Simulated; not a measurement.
**BAs (triplet): PBE, BLYP, r2SCAN, B97M-V, PBE0, B3LYP over vertical spin and charge gaps, def2-QZVPP**

How well do these functionals follow the top wave-function level for BAs (triplet) over vertical spin and charge gaps?

Method: def2-QZVPP, all electrons in the functionals; program: unnamed code, Gaussian basis.

Plan: PBE, BLYP, r2SCAN, B97M-V, PBE0, B3LYP, at charge 0, triplet; charge 0, singlet; charge 0, quintet; charge 1, doublet; charge 1, quartet.

10 further runs of the same task are left out: 10 set aside as unsound or not needed.

## Step 1: The system

The geometry is a PBE0/def2-TZVP stationary point (not a proven minimum). No spin-orbit coupling is included. The filled d shell of As may be among the frozen orbitals whatever the setting's name suggests; the logs give the count.

2 atoms, charge 0, spin multiplicity 3.

Atoms are counted from 1 here; the program's logs count them from 0.

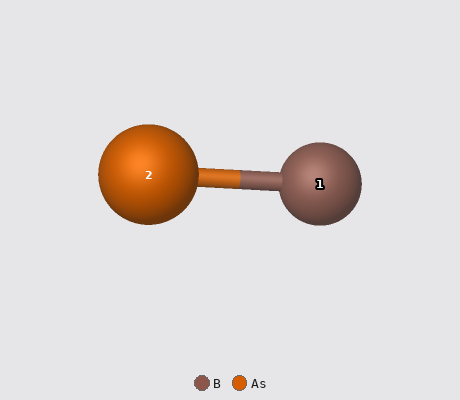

The structure; boron brown, arsenic orange; atoms are numbered from 1 in the order of the file.

No dispersion term is added; B97M-V holds VV10 nonlocal correlation. B3LYP takes the VWN-RPA correlation.

The geometry shown and the zero of energy belong to the point charge 0, triplet. The yardstick, RCCSD(T), and other wave-function levels (R restricted, U unrestricted, valence and pair active spaces) come from earlier runs.

## Step 2: PBE, charge 0, triplet

File in.yaml:

```yaml
crystal:
  periodic: [false, false, false]
  atoms:
    - {symbol: B, position_ang: [0.000000, 0.000000, 0.000000]}
    - {symbol: As, position_ang: [0.000000, 0.000000, 1.844900]}
basis:
  gaussian: {orbitals: "def2-QZVPP.json"}
magnetization: {spin_polarized: true, initial_magnetization: 2}
hamiltonian: {xc: {name: PBE}}
output: {orbitals: {seedname: orbitals}}
```

Run with:

```bash
$ dft run in.yaml --threads 1 --pin off --events-out ev --progress --plain --max-ram 2393MiB
```

Log, shortened:

```text
Functional definition: PBE
  name "PBE"
  cite "Perdew, Burke & Ernzerhof, Phys. Rev. Lett. 77, 3865 (1996) doi:10.1103/PhysRevLett.77.3865"
  parent pbe
[...]
680 factors; their error is unknown
[...]
mean field -61504.78908898 eV, -2260.2593095767 hartree, gradient 1.3e-5 eV, S^2 2.007269; 4 other end points of the search recorded, 0 dependent functions left out
reference -61504.78912028 eV, -2260.2593107270 hartree; 20, 18 occupied and 126, 128 virtual orbitals, 680 factors
Total energy: -61504.78912028 eV, -2260.2593107270 hartree
```

Run time: 9 s. Hardware: 1 thread of Arm Neoverse V2, shared host.

From the report: ⟨S²⟩ of the determinant 2.007 (pure triplet: 2.00).

## Step 3: PBE, charge 0, singlet

in.yaml, as its differences from that of step 2:

```diff
@@ -7,3 +7,3 @@
   gaussian: {orbitals: "def2-QZVPP.json"}
-magnetization: {spin_polarized: true, initial_magnetization: 2}
+magnetization: {spin_polarized: true, initial_magnetization: 0}
 hamiltonian: {xc: {name: PBE}}
```

The command is unchanged.

Log, shortened:

```text
Functional definition: PBE
  name "PBE"
  cite "Perdew, Burke & Ernzerhof, Phys. Rev. Lett. 77, 3865 (1996) doi:10.1103/PhysRevLett.77.3865"
  parent pbe
[...]
680 factors; their error is unknown
[...]
mean field -61504.63664575 eV, -2260.2537073913 hartree, gradient 1.3e-6 eV, S^2 1.018362; 13 other end points of the search recorded, 0 dependent functions left out
reference -61504.63667627 eV, -2260.2537085129 hartree; 19, 19 occupied and 127, 127 virtual orbitals, 680 factors
Total energy: -61504.63667627 eV, -2260.2537085129 hartree
```

Wall time 36 s (1 thread of Arm Neoverse V2, shared host); peak memory 0.28 GiB.

From the report: ⟨S²⟩ of the determinant 1.018 (pure singlet: 0.00). The determinant is far from a pure spin state, so its energy mixes those of several spin states (harmless only where they are near-degenerate, as at dissociation).

From charge 0, triplet: +0.152 eV.

## Step 4: PBE, charge 0, quintet

in.yaml, as its differences from that of step 3:

```diff
@@ -7,3 +7,3 @@
   gaussian: {orbitals: "def2-QZVPP.json"}
-magnetization: {spin_polarized: true, initial_magnetization: 0}
+magnetization: {spin_polarized: true, initial_magnetization: 4}
 hamiltonian: {xc: {name: PBE}}
```

Launched as before.

Log, shortened:

```text
Functional definition: PBE
  name "PBE"
  cite "Perdew, Burke & Ernzerhof, Phys. Rev. Lett. 77, 3865 (1996) doi:10.1103/PhysRevLett.77.3865"
  parent pbe
[...]
680 factors; their error is unknown
[...]
mean field -61502.13609587 eV, -2260.1618138779 hartree, gradient 1.3e-5 eV, S^2 6.003030; 1 other end points of the search recorded, 0 dependent functions left out
reference -61502.13613126 eV, -2260.1618151788 hartree; 21, 17 occupied and 125, 129 virtual orbitals, 680 factors
Total energy: -61502.13613126 eV, -2260.1618151788 hartree
```

Run time: 5.5 s. Hardware: 1 thread of Arm Neoverse V2, shared host.

From the report: ⟨S²⟩ of the determinant 6.003 (pure quintet: 6.00).

From charge 0, triplet: +2.653 eV.

## Step 5: PBE, charge 1, doublet

in.yaml, as its differences from that of step 4:

```diff
@@ -7,3 +7,4 @@
   gaussian: {orbitals: "def2-QZVPP.json"}
-magnetization: {spin_polarized: true, initial_magnetization: 4}
+total_charge: 1
+magnetization: {spin_polarized: true, initial_magnetization: 1}
 hamiltonian: {xc: {name: PBE}}
```

Launched as before.

Log, shortened:

```text
Functional definition: PBE
  name "PBE"
  cite "Perdew, Burke & Ernzerhof, Phys. Rev. Lett. 77, 3865 (1996) doi:10.1103/PhysRevLett.77.3865"
  parent pbe
[...]
680 factors; their error is unknown
[...]
mean field -61495.35427787 eV, -2259.9125866636 hartree, gradient 2.0e-6 eV, S^2 1.757580; 8 other end points of the search recorded, 0 dependent functions left out
reference -61495.35431634 eV, -2259.9125880773 hartree; 19, 18 occupied and 127, 128 virtual orbitals, 680 factors
Total energy: -61495.35431634 eV, -2259.9125880773 hartree
```

Run time: 24 s. Hardware: 1 thread of Arm Neoverse V2, shared host; peak memory 0.27 GiB.

From the report: ⟨S²⟩ of the determinant 1.758 (pure doublet: 0.75). The determinant is far from a pure spin state, so its energy mixes those of several spin states (harmless only where they are near-degenerate, as at dissociation).

From charge 0, triplet: +9.435 eV.

## Step 6: PBE, charge 1, quartet

in.yaml, as its differences from that of step 5:

```diff
@@ -8,3 +8,3 @@
 total_charge: 1
-magnetization: {spin_polarized: true, initial_magnetization: 1}
+magnetization: {spin_polarized: true, initial_magnetization: 3}
 hamiltonian: {xc: {name: PBE}}
```

The command is unchanged.

Log, shortened:

```text
Functional definition: PBE
  name "PBE"
  cite "Perdew, Burke & Ernzerhof, Phys. Rev. Lett. 77, 3865 (1996) doi:10.1103/PhysRevLett.77.3865"
  parent pbe
[...]
680 factors; their error is unknown
[...]
mean field -61495.71031263 eV, -2259.9256706996 hartree, gradient 3.4e-5 eV, S^2 3.751572; 0 other end points of the search recorded, 0 dependent functions left out
reference -61495.71035387 eV, -2259.9256722152 hartree; 20, 17 occupied and 126, 129 virtual orbitals, 680 factors
Total energy: -61495.71035387 eV, -2259.9256722152 hartree
```

It took 2.7 s on 1 thread of Arm Neoverse V2, shared host.

From the report: ⟨S²⟩ of the determinant 3.752 (pure quartet: 3.75).

From charge 0, triplet: +9.079 eV.

## Step 7: BLYP, charge 0, triplet

File in.yaml:

```yaml
crystal:
  periodic: [false, false, false]
  atoms:
    - {symbol: B, position_ang: [0.000000, 0.000000, 0.000000]}
    - {symbol: As, position_ang: [0.000000, 0.000000, 1.844900]}
basis:
  gaussian: {orbitals: "def2-QZVPP.json"}
magnetization: {spin_polarized: true, initial_magnetization: 2}
hamiltonian: {xc: {name: BLYP}}
```

Launched as before.

Log, shortened:

```text
Functional definition: BLYP
  name "BLYP"
  cite "Becke, Phys. Rev. A 38, 3098 (1988) doi:10.1103/PhysRevA.38.3098"
  cite "Lee, Yang & Parr, Phys. Rev. B 37, 785 (1988) doi:10.1103/PhysRevB.37.785"
[...]
680 factors; their error is unknown
[...]
mean field -61516.27618241 eV, -2260.6814524739 hartree, gradient 2.8e-5 eV, S^2 2.004497; 4 other end points of the search recorded, 0 dependent functions left out
reference -61516.27641442 eV, -2260.6814610003 hartree; 20, 18 occupied and 126, 128 virtual orbitals, 680 factors
Total energy: -61516.27641442 eV, -2260.6814610003 hartree
```

It took 9.5 s on 1 thread of Arm Neoverse V2, shared host.

From the report: ⟨S²⟩ of the determinant 2.004 (pure triplet: 2.00).

## Step 8: BLYP, charge 0, singlet

in.yaml, as its differences from that of step 7:

```diff
@@ -7,3 +7,3 @@
   gaussian: {orbitals: "def2-QZVPP.json"}
-magnetization: {spin_polarized: true, initial_magnetization: 2}
+magnetization: {spin_polarized: true, initial_magnetization: 0}
 hamiltonian: {xc: {name: BLYP}}
```

Launched as before.

Log, shortened:

```text
Functional definition: BLYP
  name "BLYP"
  cite "Becke, Phys. Rev. A 38, 3098 (1988) doi:10.1103/PhysRevA.38.3098"
  cite "Lee, Yang & Parr, Phys. Rev. B 37, 785 (1988) doi:10.1103/PhysRevB.37.785"
[...]
680 factors; their error is unknown
[...]
mean field -61516.15245803 eV, -2260.6769056870 hartree, gradient 3.9e-6 eV, S^2 1.011890; 15 other end points of the search recorded, 0 dependent functions left out
reference -61516.15268845 eV, -2260.6769141546 hartree; 19, 19 occupied and 127, 127 virtual orbitals, 680 factors
Total energy: -61516.15268845 eV, -2260.6769141546 hartree
```

Run time: 37 s. Hardware: 1 thread of Arm Neoverse V2, shared host; peak memory 0.28 GiB.

From the report: ⟨S²⟩ of the determinant 1.012 (pure singlet: 0.00). The determinant is far from a pure spin state, so its energy mixes those of several spin states (harmless only where they are near-degenerate, as at dissociation).

From charge 0, triplet: +0.124 eV.

## Step 9: BLYP, charge 0, quintet

in.yaml, as its differences from that of step 8:

```diff
@@ -7,3 +7,3 @@
   gaussian: {orbitals: "def2-QZVPP.json"}
-magnetization: {spin_polarized: true, initial_magnetization: 0}
+magnetization: {spin_polarized: true, initial_magnetization: 4}
 hamiltonian: {xc: {name: BLYP}}
```

Launched as before.

Log, shortened:

```text
Functional definition: BLYP
  name "BLYP"
  cite "Becke, Phys. Rev. A 38, 3098 (1988) doi:10.1103/PhysRevA.38.3098"
  cite "Lee, Yang & Parr, Phys. Rev. B 37, 785 (1988) doi:10.1103/PhysRevB.37.785"
[...]
680 factors; their error is unknown
[...]
mean field -61513.42718555 eV, -2260.5767537704 hartree, gradient 2.5e-5 eV, S^2 6.002559; 1 other end points of the search recorded, 0 dependent functions left out
reference -61513.42741973 eV, -2260.5767623763 hartree; 21, 17 occupied and 125, 129 virtual orbitals, 680 factors
Total energy: -61513.42741973 eV, -2260.5767623763 hartree
```

Run time: 4.5 s. Hardware: 1 thread of Arm Neoverse V2, shared host.

From the report: ⟨S²⟩ of the determinant 6.003 (pure quintet: 6.00).

From charge 0, triplet: +2.849 eV.

## Step 10: BLYP, charge 1, doublet

in.yaml, as its differences from that of step 9:

```diff
@@ -7,3 +7,4 @@
   gaussian: {orbitals: "def2-QZVPP.json"}
-magnetization: {spin_polarized: true, initial_magnetization: 4}
+total_charge: 1
+magnetization: {spin_polarized: true, initial_magnetization: 1}
 hamiltonian: {xc: {name: BLYP}}
```

The command is unchanged.

Log, shortened:

```text
Functional definition: BLYP
  name "BLYP"
  cite "Becke, Phys. Rev. A 38, 3098 (1988) doi:10.1103/PhysRevA.38.3098"
  cite "Lee, Yang & Parr, Phys. Rev. B 37, 785 (1988) doi:10.1103/PhysRevB.37.785"
[...]
680 factors; their error is unknown
[...]
mean field -61506.98555338 eV, -2260.3400281546 hartree, gradient 2.4e-6 eV, S^2 1.735905; 20 other end points of the search recorded, 0 dependent functions left out
reference -61506.98581093 eV, -2260.3400376192 hartree; 19, 18 occupied and 127, 128 virtual orbitals, 680 factors
Total energy: -61506.98581093 eV, -2260.3400376192 hartree
```

Run time: 54 s. Hardware: 1 thread of Arm Neoverse V2, shared host; peak memory 0.28 GiB.

From the report: ⟨S²⟩ of the determinant 1.736 (pure doublet: 0.75). The determinant is far from a pure spin state, so its energy mixes those of several spin states (harmless only where they are near-degenerate, as at dissociation).

From charge 0, triplet: +9.291 eV.

## Step 11: BLYP, charge 1, quartet

in.yaml, as its differences from that of step 10:

```diff
@@ -8,3 +8,3 @@
 total_charge: 1
-magnetization: {spin_polarized: true, initial_magnetization: 1}
+magnetization: {spin_polarized: true, initial_magnetization: 3}
 hamiltonian: {xc: {name: BLYP}}
```

Same command.

Log, shortened:

```text
Functional definition: BLYP
  name "BLYP"
  cite "Becke, Phys. Rev. A 38, 3098 (1988) doi:10.1103/PhysRevA.38.3098"
  cite "Lee, Yang & Parr, Phys. Rev. B 37, 785 (1988) doi:10.1103/PhysRevB.37.785"
[...]
680 factors; their error is unknown
[...]
mean field -61507.26702624 eV, -2260.3503720913 hartree, gradient 2.6e-5 eV, S^2 3.751295; 0 other end points of the search recorded, 0 dependent functions left out
reference -61507.26728734 eV, -2260.3503816865 hartree; 20, 17 occupied and 126, 129 virtual orbitals, 680 factors
Total energy: -61507.26728734 eV, -2260.3503816865 hartree
```

It took 3.4 s on 1 thread of Arm Neoverse V2, shared host.

From the report: ⟨S²⟩ of the determinant 3.751 (pure quartet: 3.75).

From charge 0, triplet: +9.009 eV.

## Step 12: r2SCAN, charge 0, triplet

File in.yaml:

```yaml
crystal:
  periodic: [false, false, false]
  atoms:
    - {symbol: B, position_ang: [0.000000, 0.000000, 0.000000]}
    - {symbol: As, position_ang: [0.000000, 0.000000, 1.844900]}
basis:
  gaussian: {orbitals: "def2-QZVPP.json"}
magnetization: {spin_polarized: true, initial_magnetization: 2}
hamiltonian: {xc: {name: r2SCAN}}
```

Same command.

Log, shortened:

```text
Functional definition: r2SCAN
  name "r2SCAN"
  cite "Furness, Kaplan, Ning, Perdew & Sun, J. Phys. Chem. Lett. 11, 8208 (2020) doi:10.1021/acs.jpclett.0c02405"
  cite "Furness, Kaplan, Ning, Perdew & Sun, J. Phys. Chem. Lett. 11, 9248 (2020) doi:10.1021/acs.jpclett.0c03077"
  parent r2scan
[...]
680 factors; their error is unknown
[...]
mean field -61514.25953599 eV, -2260.6073420851 hartree, gradient 7.9e-5 eV, S^2 2.016082; 3 other end points of the search recorded, 0 dependent functions left out
reference -61514.25955000 eV, -2260.6073425996 hartree; 20, 18 occupied and 126, 128 virtual orbitals, 680 factors
Total energy: -61514.25955000 eV, -2260.6073425996 hartree
```

Run time: 12 s. Hardware: 1 thread of Arm Neoverse V2, shared host.

From the report: ⟨S²⟩ of the determinant 2.016 (pure triplet: 2.00).

## Step 13: r2SCAN, charge 0, singlet

in.yaml, as its differences from that of step 12:

```diff
@@ -7,3 +7,3 @@
   gaussian: {orbitals: "def2-QZVPP.json"}
-magnetization: {spin_polarized: true, initial_magnetization: 2}
+magnetization: {spin_polarized: true, initial_magnetization: 0}
 hamiltonian: {xc: {name: r2SCAN}}
```

Launched as before.

Log, shortened:

```text
Functional definition: r2SCAN
  name "r2SCAN"
  cite "Furness, Kaplan, Ning, Perdew & Sun, J. Phys. Chem. Lett. 11, 8208 (2020) doi:10.1021/acs.jpclett.0c02405"
  cite "Furness, Kaplan, Ning, Perdew & Sun, J. Phys. Chem. Lett. 11, 9248 (2020) doi:10.1021/acs.jpclett.0c03077"
  parent r2scan
[...]
680 factors; their error is unknown
[...]
mean field -61514.14552568 eV, -2260.6031522833 hartree, gradient 1.6e-6 eV, S^2 1.043391; 19 other end points of the search recorded, 0 dependent functions left out
reference -61514.14553957 eV, -2260.6031527937 hartree; 19, 19 occupied and 127, 127 virtual orbitals, 680 factors
Total energy: -61514.14553957 eV, -2260.6031527937 hartree
```

It took 90 s on 1 thread of Arm Neoverse V2, shared host; peak memory 0.31 GiB.

From the report: ⟨S²⟩ of the determinant 1.043 (pure singlet: 0.00). The determinant is far from a pure spin state, so its energy mixes those of several spin states (harmless only where they are near-degenerate, as at dissociation).

From charge 0, triplet: +0.114 eV.

## Step 14: r2SCAN, charge 0, quintet

in.yaml, as its differences from that of step 13:

```diff
@@ -7,3 +7,3 @@
   gaussian: {orbitals: "def2-QZVPP.json"}
-magnetization: {spin_polarized: true, initial_magnetization: 0}
+magnetization: {spin_polarized: true, initial_magnetization: 4}
 hamiltonian: {xc: {name: r2SCAN}}
```

Launched as before.

Log, shortened:

```text
Functional definition: r2SCAN
  name "r2SCAN"
  cite "Furness, Kaplan, Ning, Perdew & Sun, J. Phys. Chem. Lett. 11, 8208 (2020) doi:10.1021/acs.jpclett.0c02405"
  cite "Furness, Kaplan, Ning, Perdew & Sun, J. Phys. Chem. Lett. 11, 9248 (2020) doi:10.1021/acs.jpclett.0c03077"
  parent r2scan
[...]
680 factors; their error is unknown
[...]
mean field -61511.77928913 eV, -2260.5161946939 hartree, gradient 8.4e-5 eV, S^2 6.006708; 1 other end points of the search recorded, 0 dependent functions left out
reference -61511.77930431 eV, -2260.5161952520 hartree; 21, 17 occupied and 125, 129 virtual orbitals, 680 factors
Total energy: -61511.77930431 eV, -2260.5161952520 hartree
```

It took 11 s on 1 thread of Arm Neoverse V2, shared host.

From the report: ⟨S²⟩ of the determinant 6.007 (pure quintet: 6.00).

From charge 0, triplet: +2.480 eV.

## Step 15: r2SCAN, charge 1, doublet

in.yaml, as its differences from that of step 14:

```diff
@@ -7,3 +7,4 @@
   gaussian: {orbitals: "def2-QZVPP.json"}
-magnetization: {spin_polarized: true, initial_magnetization: 4}
+total_charge: 1
+magnetization: {spin_polarized: true, initial_magnetization: 1}
 hamiltonian: {xc: {name: r2SCAN}}
```

Launched as before.

Log, shortened:

```text
Functional definition: r2SCAN
  name "r2SCAN"
  cite "Furness, Kaplan, Ning, Perdew & Sun, J. Phys. Chem. Lett. 11, 8208 (2020) doi:10.1021/acs.jpclett.0c02405"
  cite "Furness, Kaplan, Ning, Perdew & Sun, J. Phys. Chem. Lett. 11, 9248 (2020) doi:10.1021/acs.jpclett.0c03077"
  parent r2scan
[...]
680 factors; their error is unknown
[...]
mean field -61504.86611963 eV, -2260.2621404007 hartree, gradient 3.1e-6 eV, S^2 1.766339; 7 other end points of the search recorded, 0 dependent functions left out
reference -61504.86613393 eV, -2260.2621409264 hartree; 19, 18 occupied and 127, 128 virtual orbitals, 680 factors
Total energy: -61504.86613393 eV, -2260.2621409264 hartree
```

Run time: 49 s. Hardware: 1 thread of Arm Neoverse V2, shared host; peak memory 0.3 GiB.

From the report: ⟨S²⟩ of the determinant 1.766 (pure doublet: 0.75). The determinant is far from a pure spin state, so its energy mixes those of several spin states (harmless only where they are near-degenerate, as at dissociation).

From charge 0, triplet: +9.393 eV.

## Step 16: r2SCAN, charge 1, quartet

in.yaml, as its differences from that of step 15:

```diff
@@ -8,3 +8,3 @@
 total_charge: 1
-magnetization: {spin_polarized: true, initial_magnetization: 1}
+magnetization: {spin_polarized: true, initial_magnetization: 3}
 hamiltonian: {xc: {name: r2SCAN}}
```

The command is unchanged.

Log, shortened:

```text
Functional definition: r2SCAN
  name "r2SCAN"
  cite "Furness, Kaplan, Ning, Perdew & Sun, J. Phys. Chem. Lett. 11, 8208 (2020) doi:10.1021/acs.jpclett.0c02405"
  cite "Furness, Kaplan, Ning, Perdew & Sun, J. Phys. Chem. Lett. 11, 9248 (2020) doi:10.1021/acs.jpclett.0c03077"
  parent r2scan
[...]
680 factors; their error is unknown
[...]
mean field -61505.20455403 eV, -2260.2745776355 hartree, gradient 1.9e-5 eV, S^2 3.753555; 0 other end points of the search recorded, 0 dependent functions left out
reference -61505.20456854 eV, -2260.2745781688 hartree; 20, 17 occupied and 126, 129 virtual orbitals, 680 factors
Total energy: -61505.20456854 eV, -2260.2745781688 hartree
```

Run time: 7 s. Hardware: 1 thread of Arm Neoverse V2, shared host.

From the report: ⟨S²⟩ of the determinant 3.754 (pure quartet: 3.75).

From charge 0, triplet: +9.055 eV.

## Step 17: B97M-V, charge 0, triplet

File in.yaml:

```yaml
crystal:
  periodic: [false, false, false]
  atoms:
    - {symbol: B, position_ang: [0.000000, 0.000000, 0.000000]}
    - {symbol: As, position_ang: [0.000000, 0.000000, 1.844900]}
basis:
  gaussian: {orbitals: "def2-QZVPP.json"}
magnetization: {spin_polarized: true, initial_magnetization: 2}
hamiltonian: {xc: {name: B97M-V}}
```

The command is unchanged.

Log, shortened:

```text
Functional definition: B97M-V
  name "B97M-V"
  cite "Mardirossian & Head-Gordon, J. Chem. Phys. 142, 074111 (2015) doi:10.1063/1.4907719"
  cite "Becke, J. Chem. Phys. 107, 8554 (1997) doi:10.1063/1.475007"
  cite "Vydrov & Van Voorhis, J. Chem. Phys. 133, 244103 (2010) doi:10.1063/1.3521275"
  # Of w^i u^j: cxij and so on, Table III.
[...]
  gx(w, u) = cx00 + cx01*u + cx02*u^2 + (cx10 + cx11*u)*w
[...]
  gos(w, u) = cos00 + cos01*u + cos03*u^3 + cos10*w + cos32*w^3*u^2
[...]
      + integral(e_c_pw_mod_opposite_spin*gos(b97_w_opposite, b97_u_opposite)) + vv10(b, c)
680 factors; their error is unknown
[...]
mean field -61503.83448531 eV, -2260.2242285390 hartree, gradient 4.1e-5 eV, S^2 2.020842; 6 other end points of the search recorded, 0 dependent functions left out
reference -61503.83453170 eV, -2260.2242302435 hartree; 20, 18 occupied and 126, 128 virtual orbitals, 680 factors
Total energy: -61503.83453170 eV, -2260.2242302435 hartree
```

Run time: 35 s. Hardware: 1 thread of Arm Neoverse V2, shared host; peak memory 0.3 GiB.

From the report: ⟨S²⟩ of the determinant 2.021 (pure triplet: 2.00).

## Step 18: B97M-V, charge 0, singlet

in.yaml, as its differences from that of step 17:

```diff
@@ -7,3 +7,3 @@
   gaussian: {orbitals: "def2-QZVPP.json"}
-magnetization: {spin_polarized: true, initial_magnetization: 2}
+magnetization: {spin_polarized: true, initial_magnetization: 0}
 hamiltonian: {xc: {name: B97M-V}}
```

Launched as before.

Log, shortened:

```text
Functional definition: B97M-V
  name "B97M-V"
  cite "Mardirossian & Head-Gordon, J. Chem. Phys. 142, 074111 (2015) doi:10.1063/1.4907719"
  cite "Becke, J. Chem. Phys. 107, 8554 (1997) doi:10.1063/1.475007"
  cite "Vydrov & Van Voorhis, J. Chem. Phys. 133, 244103 (2010) doi:10.1063/1.3521275"
  # Of w^i u^j: cxij and so on, Table III.
[...]
  gx(w, u) = cx00 + cx01*u + cx02*u^2 + (cx10 + cx11*u)*w
[...]
  gos(w, u) = cos00 + cos01*u + cos03*u^3 + cos10*w + cos32*w^3*u^2
[...]
      + integral(e_c_pw_mod_opposite_spin*gos(b97_w_opposite, b97_u_opposite)) + vv10(b, c)
680 factors; their error is unknown
[...]
mean field -61503.64740058 eV, -2260.2173533017 hartree, gradient 2.1e-6 eV, S^2 1.034888; 14 other end points of the search recorded, 0 dependent functions left out
reference -61503.64744609 eV, -2260.2173549742 hartree; 19, 19 occupied and 127, 127 virtual orbitals, 680 factors
Total energy: -61503.64744609 eV, -2260.2173549742 hartree
```

Wall time 2.1 min (1 thread of Arm Neoverse V2, shared host); peak memory 0.37 GiB.

From the report: ⟨S²⟩ of the determinant 1.035 (pure singlet: 0.00). The determinant is far from a pure spin state, so its energy mixes those of several spin states (harmless only where they are near-degenerate, as at dissociation).

From charge 0, triplet: +0.187 eV.

[end of part 1 of 2]
